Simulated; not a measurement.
## Charge state −1 of H_O in La2O3 (P-3m1)

Wanted: the geometry of H_O at charge −1 in La2O3 (P-3m1), and the states that it brings. We take a cell of 90 host atoms with 1 O taken out and 1 H put in.

Method: plane-wave PAW DFT, PBE; relaxation and single points of a defect supercell at fixed charge in a uniform background.

### Step 1. The starting structure

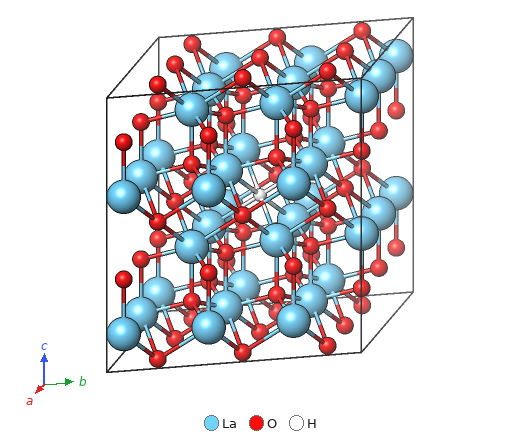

The cell as given, slightly off an axis (lanthanum blue, oxygen red, hydrogen white). Some periodic images of atoms are drawn too.

The cell holds 90 atoms: 36 La, 53 O and 1 H. Its edges and angles: a = 11.822 Å, b = 11.822 Å, c = 12.376 Å, α = 90.0°, β = 90.0°, γ = 120.0°. It derives from La2O3 (space group P-3m1). Nearest the centre at fractional (0.667, 0.667, 0.500): H90 at 0.00 Å, La77 at 2.74 Å, La51 at 2.74 Å, La81 at 2.74 Å, La87 at 2.74 Å, La47 at 2.74 Å, La41 at 2.74 Å, O74 at 3.16 Å. The cell carries charge −1.

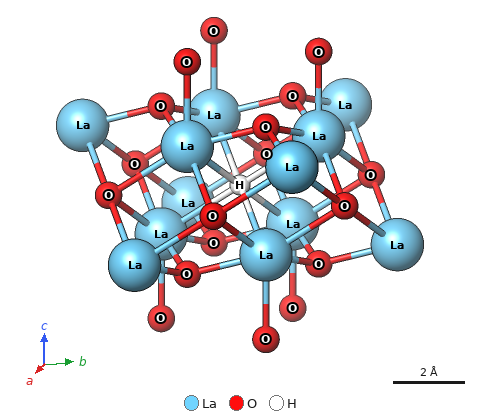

The atoms within 5 Å of the centre.

Known beforehand: the electronic dielectric constant, (4.91, 4.91, 4.84), and the static one, (26.30, 26.30, 27.07), from a response run on this crystal (DFPT, PBEsol) at that run's own cell.

The cell's shortest repeat is 11.8 Å.

### Step 2. Relaxation, PBE

Random displacements of about 0.05 Å break the site symmetry at the start, so that the relaxation can reach a distorted minimum if there is one. Forces are taken at the zone centre alone. The cell holds 1 electron more than the neutral one, with a uniform background that keeps it neutral on the whole.

Contents of qm1.relax_smeared/input.yaml:

```yaml
crystal:
  lattice:
    - [11.82171805, -9.0e-08, 0.0]
    - [-5.91085895, 10.23790819, 0.0]
    - [0.0, 0.0, 12.37571901]
  atoms:
    - { symbol: La, position: [0.22222222, 0.11111111, 0.37631461] }
    - { symbol: La, position: [0.11111111, 0.22222222, 0.12368539] }
    - { symbol: O, position: [0.22222222, 0.11111111, 0.17734386] }
    - { symbol: O, position: [0.11111111, 0.22222222, 0.32265614] }
    - { symbol: O, position: [0.0, 0.0, 0.0] }
    - { symbol: La, position: [0.22222222, 0.11111111, 0.87631461] }
    - { symbol: La, position: [0.11111111, 0.22222222, 0.62368539] }
    - { symbol: O, position: [0.22222222, 0.11111111, 0.67734386] }
    - { symbol: O, position: [0.11111111, 0.22222222, 0.82265614] }
    - { symbol: O, position: [0.0, 0.0, 0.5] }
    - { symbol: La, position: [0.22222222, 0.44444444, 0.37631461] }
    - { symbol: La, position: [0.11111111, 0.55555556, 0.12368539] }
    - { symbol: O, position: [0.22222222, 0.44444444, 0.17734386] }
    - { symbol: O, position: [0.11111111, 0.55555556, 0.32265614] }
    - { symbol: O, position: [0.0, 0.33333333, 0.0] }
    - { symbol: La, position: [0.22222222, 0.44444444, 0.87631461] }
    - { symbol: La, position: [0.11111111, 0.55555556, 0.62368539] }
    - { symbol: O, position: [0.22222222, 0.44444444, 0.67734386] }
    - { symbol: O, position: [0.11111111, 0.55555556, 0.82265614] }
    - { symbol: O, position: [0.0, 0.33333333, 0.5] }
    - { symbol: La, position: [0.22222222, 0.77777778, 0.37631461] }
    - { symbol: La, position: [0.11111111, 0.88888889, 0.12368539] }
    - { symbol: O, position: [0.22222222, 0.77777778, 0.17734386] }
    - { symbol: O, position: [0.11111111, 0.88888889, 0.32265614] }
    - { symbol: O, position: [0.0, 0.66666667, 0.0] }
    - { symbol: La, position: [0.22222222, 0.77777778, 0.87631461] }
    - { symbol: La, position: [0.11111111, 0.88888889, 0.62368539] }
    - { symbol: O, position: [0.22222222, 0.77777778, 0.67734386] }
    - { symbol: O, position: [0.11111111, 0.88888889, 0.82265614] }
    - { symbol: O, position: [0.0, 0.66666667, 0.5] }
    - { symbol: La, position: [0.55555556, 0.11111111, 0.37631461] }
    - { symbol: La, position: [0.44444444, 0.22222222, 0.12368539] }
    - { symbol: O, position: [0.55555556, 0.11111111, 0.17734386] }
    - { symbol: O, position: [0.44444444, 0.22222222, 0.32265614] }
    - { symbol: O, position: [0.33333333, 0.0, 0.0] }
    - { symbol: La, position: [0.55555556, 0.11111111, 0.87631461] }
    - { symbol: La, position: [0.44444444, 0.22222222, 0.62368539] }
    - { symbol: O, position: [0.55555556, 0.11111111, 0.67734386] }
    - { symbol: O, position: [0.44444444, 0.22222222, 0.82265614] }
    - { symbol: O, position: [0.33333333, 0.0, 0.5] }
    - { symbol: La, position: [0.55555556, 0.44444444, 0.37631461] }
    - { symbol: La, position: [0.44444444, 0.55555556, 0.12368539] }
    - { symbol: O, position: [0.55555556, 0.44444444, 0.17734386] }
    - { symbol: O, position: [0.44444444, 0.55555556, 0.32265614] }
    - { symbol: O, position: [0.33333333, 0.33333333, 0.0] }
    - { symbol: La, position: [0.55555556, 0.44444444, 0.87631461] }
    - { symbol: La, position: [0.44444444, 0.55555556, 0.62368539] }
    - { symbol: O, position: [0.55555556, 0.44444444, 0.67734386] }
    - { symbol: O, position: [0.44444444, 0.55555556, 0.82265614] }
    - { symbol: O, position: [0.33333333, 0.33333333, 0.5] }
    - { symbol: La, position: [0.55555556, 0.77777778, 0.37631461] }
    - { symbol: La, position: [0.44444444, 0.88888889, 0.12368539] }
    - { symbol: O, position: [0.55555556, 0.77777778, 0.17734386] }
    - { symbol: O, position: [0.44444444, 0.88888889, 0.32265614] }
    - { symbol: O, position: [0.33333333, 0.66666667, 0.0] }
    - { symbol: La, position: [0.55555556, 0.77777778, 0.87631461] }
    - { symbol: La, position: [0.44444444, 0.88888889, 0.62368539] }
    - { symbol: O, position: [0.55555556, 0.77777778, 0.67734386] }
    - { symbol: O, position: [0.44444444, 0.88888889, 0.82265614] }
    - { symbol: O, position: [0.33333333, 0.66666667, 0.5] }
    - { symbol: La, position: [0.88888889, 0.11111111, 0.37631461] }
    - { symbol: La, position: [0.77777778, 0.22222222, 0.12368539] }
    - { symbol: O, position: [0.88888889, 0.11111111, 0.17734386] }
    - { symbol: O, position: [0.77777778, 0.22222222, 0.32265614] }
    - { symbol: O, position: [0.66666667, 0.0, 0.0] }
    - { symbol: La, position: [0.88888889, 0.11111111, 0.87631461] }
    - { symbol: La, position: [0.77777778, 0.22222222, 0.62368539] }
    - { symbol: O, position: [0.88888889, 0.11111111, 0.67734386] }
    - { symbol: O, position: [0.77777778, 0.22222222, 0.82265614] }
    - { symbol: O, position: [0.66666667, 0.0, 0.5] }
    - { symbol: La, position: [0.88888889, 0.44444444, 0.37631461] }
    - { symbol: La, position: [0.77777778, 0.55555556, 0.12368539] }
    - { symbol: O, position: [0.88888889, 0.44444444, 0.17734386] }
    - { symbol: O, position: [0.77777778, 0.55555556, 0.32265614] }
    - { symbol: O, position: [0.66666667, 0.33333333, 0.0] }
    - { symbol: La, position: [0.88888889, 0.44444444, 0.87631461] }
    - { symbol: La, position: [0.77777778, 0.55555556, 0.62368539] }
    - { symbol: O, position: [0.88888889, 0.44444444, 0.67734386] }
    - { symbol: O, position: [0.77777778, 0.55555556, 0.82265614] }
    - { symbol: O, position: [0.66666667, 0.33333333, 0.5] }
    - { symbol: La, position: [0.88888889, 0.77777778, 0.37631461] }
    - { symbol: La, position: [0.77777778, 0.88888889, 0.12368539] }
    - { symbol: O, position: [0.88888889, 0.77777778, 0.17734386] }
    - { symbol: O, position: [0.77777778, 0.88888889, 0.32265614] }
    - { symbol: O, position: [0.66666667, 0.66666667, 0.0] }
    - { symbol: La, position: [0.88888889, 0.77777778, 0.87631461] }
    - { symbol: La, position: [0.77777778, 0.88888889, 0.62368539] }
    - { symbol: O, position: [0.88888889, 0.77777778, 0.67734386] }
    - { symbol: O, position: [0.77777778, 0.88888889, 0.82265614] }
    - { symbol: H, position: [0.66666667, 0.66666667, 0.5] }
  host:
    repeats: [3, 3, 2]
    atoms:
      - { symbol: La, position: [0.66666667, 0.33333333, 0.75262921] }
      - { symbol: La, position: [0.33333333, 0.66666667, 0.24737079] }
      - { symbol: O, position: [0.66666667, 0.33333333, 0.35468773] }
      - { symbol: O, position: [0.33333333, 0.66666667, 0.64531227] }
      - { symbol: O, position: [0.0, 0.0, 0.0] }
total_charge: -1
basis:
  ecutwfc: 420
  xc_grid: 2
hamiltonian:
  xc: pbe
  pseudopotentials: { kind: paw, paw: { folder: soft_1 } }
kpoints:
  mp_grid: { grid: [1, 1, 1] }
scf:
  occupations: { method: fermi_dirac, width: 0.01 }
  max_iter: 60
output:
  forces: true
  charged_corrections:
    epsilon: [4.91, 4.91, 4.84]
    static_epsilon: [26.3, 26.3, 27.07]
    defect_position: [0.666667, 0.666667, 0.5]
relax:
  f_tol: 0.01
  max_steps: 80
  random_displacement: { amplitude: 0.05, seed: 830 }
checkpoint:
  write: "../qm1.relax_smeared.run"
  compress: false
  write_wavefunctions: true
  write_every: 100000
```

Started as:

```bash
dft run input.yaml --threads 4 --pin off --max-ram 11304MiB --backend cpu --events-out ev --progress --plain --runs-dir out
```

Numbers of over 12 decimals in the logs are rounded to 6 here.

The log of the run:

```text
[... repeated set-up lines and file paths are left out, and long positions are rounded to six places ...]
Engine: dft, aarch64-unknown-linux-gnu
Pseudopotentials: kind: paw
Pseudopotential: La, paw, valence charge 11, recommended cutoff 420 eV (normal), soft_1/La.paw
Pseudopotential: O, paw, valence charge 6, recommended cutoff 420 eV (normal), soft_1/O.paw
Pseudopotential: H, paw, valence charge 1, recommended cutoff 420 eV (normal), soft_1/H.paw
Functional definition: PBE
  parameter kappa = 0.804
  parameter beta = 0.066725
  exchange = pbe_x(kappa = kappa, mu = beta*pi^2/3)
  correlation = pbe_c(beta = beta)
Crystal: 90 atoms, lattice volume = 1497.829 Å³
Basis set: ecut = 420 eV, 29333 PW (Γ), exchange–correlation on 160×160×180 points (8 copies of the dense FFT grid, shifted against one another)
Bands: 448, of which v1, the nominal top of the filled ones, is band 358 counted from 1 (357 counted from 0)
Symmetry: 1 space group operations
k-points: 1
Non-local potential: La, projectors of the file, l = 0: 3, l = 1: 2, l = 2: 2, l = 3: 3
Non-local potential: O, projectors of the file, l = 0: 2, l = 1: 2, l = 2: 1
Non-local potential: H, projectors of the file, l = 0: 2, l = 1: 1
PAW form: soft (Blöchl's): semilocal exchange-correlation on the pseudo side does not see the compensation charge
PAW one-centre angular grid: La, 590 points (default); XC on 64 Gauss nodes
PAW one-centre angular grid: O, 110 points (default); XC on 64 Gauss nodes
PAW one-centre angular grid: H, 110 points (default); XC on 64 Gauss nodes
Initial density: superposition of atomic densities (chi_scale 0.1, normalization cell, long waves kept (reshape's long-wave potential 0.33 eV rms))
Initial wavefunctions: pseudopotential atomic-orbital guess
Functional: x = pbe(κ = 0.804, μ = 0.219515), c = pbe(β = 0.066725)
SCF iter   1: F=—  HF=-255267.694713 eV  |F-HF|=—  |Δ(HF+E_count)|=         —  Δρ=6.90e-2  dr2=8.63e1  ethr=3.10e-3  ⟨swp⟩=7.0  Hψ=1740  notcnv=0  defer=51
preconditioner: auto → Resta (q_TF=auto, 2.412 Å⁻¹)  ε∞=5.7  [insulator: Δε(μ)=0.051 eV  Ē_g=11.262 eV  σ=0.010 eV  W_gap=0.85  n_scr=362 (ndim 8)  ℏωp=24.3 eV  f_vac=0.000  D(μ)=27.19/eV (n_scr^D=144)  ε∞_Penn≈5.7]
SCF iter   2: F=—  HF=-255257.944264 eV  |F-HF|=—  |Δ(HF+E_count)|=    9.75e0  Δρ=3.02e-2  dr2=2.36e1  ethr=3.10e-3  ⟨swp⟩=4.0  Hψ=843  notcnv=0  defer=80
SCF iter   3: F=—  HF=-255255.897985 eV  |F-HF|=—  |Δ(HF+E_count)|=    2.05e0  Δρ=1.74e-2  dr2=8.58e0  ethr=3.10e-3  ⟨swp⟩=5.0  Hψ=815  notcnv=0  defer=80
SCF iter   4: F=—  HF=-255256.079922 eV  |F-HF|=—  |Δ(HF+E_count)|=   1.82e-1  Δρ=9.11e-3  dr2=3.52e0  ethr=1.20e-3  ⟨swp⟩=7.0  Hψ=713  notcnv=0  defer=80
SCF iter   5: F=—  HF=-255255.751954 eV  |F-HF|=—  |Δ(HF+E_count)|=   3.28e-1  Δρ=4.09e-3  dr2=9.87e-1  ethr=4.91e-4  ⟨swp⟩=9.0  Hψ=581  notcnv=0  defer=79
SCF iter   6: F=—  HF=-255255.910523 eV  |F-HF|=—  |Δ(HF+E_count)|=   1.59e-1  Δρ=5.76e-3  dr2=2.50e0  ethr=1.38e-4  ⟨swp⟩=10.0  Hψ=852  notcnv=0  defer=76  recentre
SCF iter   7: F=—  HF=-255255.785571 eV  |F-HF|=—  |Δ(HF+E_count)|=   1.25e-1  Δρ=2.42e-3  dr2=4.69e-1  ethr=1.38e-4  ⟨swp⟩=11.0  Hψ=607  notcnv=0  defer=76
SCF iter   8: F=—  HF=-255255.787678 eV  |F-HF|=—  |Δ(HF+E_count)|=   2.11e-3  Δρ=1.06e-3  dr2=8.07e-2  ethr=6.54e-5  ⟨swp⟩=6.0  Hψ=721  notcnv=0  defer=76
SCF iter   9: F=—  HF=-255255.791976 eV  |F-HF|=—  |Δ(HF+E_count)|=   4.30e-3  Δρ=1.16e-3  dr2=6.06e-2  ethr=1.13e-5  ⟨swp⟩=8.0  Hψ=589  notcnv=0  defer=77
SCF iter  10: F=—  HF=-255255.792340 eV  |F-HF|=—  |Δ(HF+E_count)|=   3.64e-4  Δρ=6.05e-4  dr2=3.28e-2  ethr=8.46e-6  ⟨swp⟩=9.0  Hψ=470  notcnv=0  defer=76
SCF iter  11: F=—  HF=-255255.790768 eV  |F-HF|=—  |Δ(HF+E_count)|=   1.57e-3  Δρ=2.44e-4  dr2=3.39e-3  ethr=4.59e-6  ⟨swp⟩=5.0  Hψ=410  notcnv=0  defer=76
SCF iter  12: F=—  HF=-255255.790887 eV  |F-HF|=—  |Δ(HF+E_count)|=   1.19e-4  Δρ=1.39e-4  dr2=9.13e-4  ethr=4.73e-7  ⟨swp⟩=4.0  Hψ=436  notcnv=0  defer=76
SCF iter  13: F=—  HF=-255255.791579 eV  |F-HF|=—  |Δ(HF+E_count)|=   6.91e-4  Δρ=3.23e-5  dr2=4.95e-5  ethr=1.28e-7  ⟨swp⟩=4.0  Hψ=855  notcnv=0  defer=76
SCF iter  14: F=—  HF=-255255.791587 eV  |F-HF|=—  |Δ(HF+E_count)|=   8.00e-6  Δρ=3.01e-5  dr2=3.90e-5  ethr=6.92e-9  ⟨swp⟩=3.0  Hψ=647  notcnv=0  defer=76
SCF iter  15: F=-255255.791586 eV  HF=-255255.791586 eV  |F-HF|=1.38e-7  |Δ(HF+E_count)|=   8.07e-7  Δρ=6.14e-6  dr2=1.13e-6  ethr=3.49e-10  ⟨swp⟩=6.0  Hψ=1589  notcnv=0
SCF 1 converged in 15 iterations: F = -255255.791586 eV  dr2 = 1.13e-6
  greatest PAW one-centre occupation: 0.971 electrons in one spin orbital (limit 2), on the La atom at site 11 (counted from 0), in its partial waves of l = 0
relax step   1: F+E_penalty+E_count = -255255.79158569 eV  Δ(F+E_penalty+E_count) = +0.000e0 eV  max|allowed force component| = 1.531e0 eV/Å  Δτ_max = 0.0000 Å  (15 SCF iters, dr2 threshold 2.50e-6 eV, accepted)
[...]
relax step   2: F+E_penalty+E_count = -255256.42125207 eV  Δ(F+E_penalty+E_count) = -6.297e-1 eV  max|allowed force component| = 1.523e0 eV/Å  Δτ_max = 0.1981 Å  (8 SCF iters, dr2 threshold 1.00e-4 eV, accepted)
relax step   3: F+E_penalty+E_count = -255257.14339543 eV  Δ(F+E_penalty+E_count) = -7.221e-1 eV  max|allowed force component| = 4.262e-1 eV/Å  Δτ_max = 0.1113 Å  (7 SCF iters, dr2 threshold 1.00e-4 eV, accepted)
relax step   4: F+E_penalty+E_count = -255257.29620420 eV  Δ(F+E_penalty+E_count) = -1.528e-1 eV  max|allowed force component| = 2.300e-1 eV/Å  Δτ_max = 0.0341 Å  (7 SCF iters, dr2 threshold 1.42e-5 eV, accepted)
relax step   5: F+E_penalty+E_count = -255257.36238028 eV  Δ(F+E_penalty+E_count) = -6.618e-2 eV  max|allowed force component| = 1.838e-1 eV/Å  Δτ_max = 0.0251 Å  (8 SCF iters, dr2 threshold 4.14e-6 eV, accepted)
relax step   6: F+E_penalty+E_count = -255257.38479006 eV  Δ(F+E_penalty+E_count) = -2.241e-2 eV  max|allowed force component| = 1.741e-1 eV/Å  Δτ_max = 0.0298 Å  (7 SCF iters, dr2 threshold 9.83e-6 eV, accepted)
relax step   7: F+E_penalty+E_count = -255257.41036379 eV  Δ(F+E_penalty+E_count) = -2.557e-2 eV  max|allowed force component| = 9.672e-2 eV/Å  Δτ_max = 0.0170 Å  (5 SCF iters, dr2 threshold 1.94e-5 eV, accepted)
relax step   8: F+E_penalty+E_count = -255257.43070926 eV  Δ(F+E_penalty+E_count) = -2.035e-2 eV  max|allowed force component| = 5.286e-2 eV/Å  Δτ_max = 0.0217 Å  (8 SCF iters, dr2 threshold 2.89e-6 eV, accepted)
relax step   9: F+E_penalty+E_count = -255257.44413055 eV  Δ(F+E_penalty+E_count) = -1.342e-2 eV  max|allowed force component| = 8.485e-2 eV/Å  Δτ_max = 0.0293 Å  (9 SCF iters, dr2 threshold 8.34e-7 eV, accepted)
relax step  10: F+E_penalty+E_count = -255257.45186520 eV  Δ(F+E_penalty+E_count) = -7.735e-3 eV  max|allowed force component| = 6.406e-2 eV/Å  Δτ_max = 0.0092 Å  (6 SCF iters, dr2 threshold 2.15e-6 eV, accepted)
relax step  11: F+E_penalty+E_count = -255257.45708496 eV  Δ(F+E_penalty+E_count) = -5.220e-3 eV  max|allowed force component| = 4.495e-2 eV/Å  Δτ_max = 0.0161 Å  (7 SCF iters, dr2 threshold 2.34e-6 eV, accepted)
relax step  12: F+E_penalty+E_count = -255257.45903225 eV  Δ(F+E_penalty+E_count) = -1.947e-3 eV  max|allowed force component| = 2.466e-2 eV/Å  Δτ_max = 0.0071 Å  (7 SCF iters, dr2 threshold 9.95e-7 eV, accepted)
relax step  13: F+E_penalty+E_count = -255257.46014816 eV  Δ(F+E_penalty+E_count) = -1.116e-3 eV  max|allowed force component| = 1.310e-2 eV/Å  Δτ_max = 0.0042 Å  (7 SCF iters, dr2 threshold 1.83e-7 eV, accepted)
[...]
relax step  14: F+E_penalty+E_count = -255257.46057437 eV  Δ(F+E_penalty+E_count) = -4.262e-4 eV  max|allowed force component| = 8.852e-3 eV/Å  Δτ_max = 0.0043 Å  (6 SCF iters, accepted)
NSCF: frozen V_eff on 1 k-points
the band table was solved once a step of the walk had ended and its energy, with any forces and stress, was formed, with the checks that follow a solve (2378 applications of the Hamiltonian). They found nothing against the state; [...]
SCF converged after 6 iterations
Free energy (F): -255257.460574 eV
Harris-Foulkes:  -255257.460574 eV  (|F-HF|=1.55e-8)
Internal energy: -255257.460574 eV  (E = F + TS)
E sigma→0 (E₀):  -255257.460574 eV
Fermi energy:    13.010879 eV
--- Per-component energies (eV) ---
  E_band       = -371.021022
  E_kinetic    = 15707.930385
  E_local      = -27440.732470  (includes V_loc(G=0)·N_el)
  E_nonlocal   = 5915.772547
  E_hartree    = 10266.092907
  E_xc         = -9017.391041
  E_vxc        = -10164.344442  (∫ρ·V_xc dr)
  E_paw        = -203619.435137  (= ΣΔE_a)
  E_vpaw       = -4921.874640  (= ΣTr[D̂ρ^β])
  E_aug_tail   = 0.039120  (compensation charges beyond the density's cutoff)
  E_ewald      = -47069.736885
  E_smearing   = -0.000000  (= −TS)
  E_closure    = -0.000000  (closes the sum)
  E_deformation_potential = -20.134787  (in the stress; not in F)
  Σ components = -255257.460574   (vs F -255257.460574, Δ=0.00e0)
--- Forces (eV/Å), atoms counted from 1 ---
  atom   1  La    -0.00299541     0.00506184     0.00052428
  atom   2  La     0.00129762     0.00428875     0.00310425
  [... 38 atoms left out ...]
  atom  41  La    -0.00298404     0.00198411    -0.00120529
  [... 5 atoms left out ...]
  atom  47  La    -0.00452781    -0.00070864    -0.00072854
  atom  48  O      0.00071789    -0.00026755    -0.00099549
  [... 2 atoms left out ...]
  atom  51  La     0.00238520     0.00003110    -0.00250241
  [... 6 atoms left out ...]
  atom  58  O      0.00082872     0.00242483    -0.00379483
  [... 15 atoms left out ...]
  atom  74  O     -0.00182827    -0.00075254     0.00384394
  [... 2 atoms left out ...]
  atom  77  La    -0.00216209    -0.00275012     0.00067710
  [... 3 atoms left out ...]
  atom  81  La    -0.00167007    -0.00330091    -0.00151413
  [... 5 atoms left out ...]
  atom  87  La     0.00325381     0.00453095    -0.00244309
  [... 2 atoms left out ...]
  atom  90  H      0.00024628    -0.00033289     0.00010552
  max |Σ_I F_I| component: 1.06e-5 eV/Å
--- Charged-cell corrections in eV (Makov–Payne, q = -1.000 e, ε = [26.300, 26.300, 27.070]) ---
  F (periodic)     = -255257.460574  (uncorrected; the corrections below are reported, never added to it)
  E_corr1          = +0.067539  (monopole, q²α_M/2ε̄L, of the cell on which ε is isotropic)
  F Makov-Payne    = -255257.393035  (F + E_corr1; no measured alignment; for a localised charge, not one spread in a band: unchecked)
  no potential alignment in this run, which stands beside a crystal: run the host's input off dft write-host-input, and read the two finished runs by dft place-levels (neither reads a slab, a wire or a sheet, whose cell leaves a vacuum)
--- Band table (eV) ---
  k-point 0: bands = ["-20.4834", "-20.3978", "-20.3692", "-20.3686", [... 440 left out ...] "14.5711", "14.5773", "14.5775", "14.5778"]
--- Relaxed structure (14 steps of the walk, 14 accepted, 0 SCFs on fresh bases) ---
  F+E_penalty+E_count = -255257.46057437 eV   max|allowed force component| = 8.852e-3 eV/Å
  atoms:
    - { symbol: La, position: [0.221866, 0.111579, 0.375877] }
    - { symbol: La, position: [0.111195, 0.222979, 0.123548] }
    [... 38 atoms left out ...]
    - { symbol: La, position: [0.551079, 0.436017, 0.373784] }
    [... 5 atoms left out ...]
    - { symbol: La, position: [0.435337, 0.554001, 0.627035] }
    - { symbol: O, position: [0.555703, 0.451372, 0.668456] }
    [... 2 atoms left out ...]
    - { symbol: La, position: [0.551411, 0.782035, 0.373813] }
    [... 6 atoms left out ...]
    - { symbol: O, position: [0.562486, 0.777607, 0.668385] }
    [... 15 atoms left out ...]
    - { symbol: O, position: [0.775454, 0.558413, 0.328506] }
    [... 2 atoms left out ...]
    - { symbol: La, position: [0.779346, 0.548200, 0.626908] }
    [... 3 atoms left out ...]
    - { symbol: La, position: [0.897134, 0.781766, 0.373731] }
    [... 5 atoms left out ...]
    - { symbol: La, position: [0.785220, 0.897889, 0.627147] }
    [... 2 atoms left out ...]
    - { symbol: H, position: [0.666638, 0.666671, 0.498657] }
```

The job ended after 4.8 min (4 threads of Arm Neoverse V1, shared host; peak memory 2.4 GiB).

[end of part 1 of 2]

[Logs are printed without paths, hosts, clocks, repeated set-up lines and the standing remarks that a program may print on its own settings, such as how far it seeks lower states.]

[Hosts, paths, dates, database ids (printed as entryN), source tags and the programs' standing remarks are cut or masked in the printed files.]

[A defect's name tells the site on which it was built; relaxed atoms can leave that site.]

[For some hosts the program warned that the k-mesh of the response run may be too coarse for force constants and the static dielectric constant; such warnings are not shown here.]
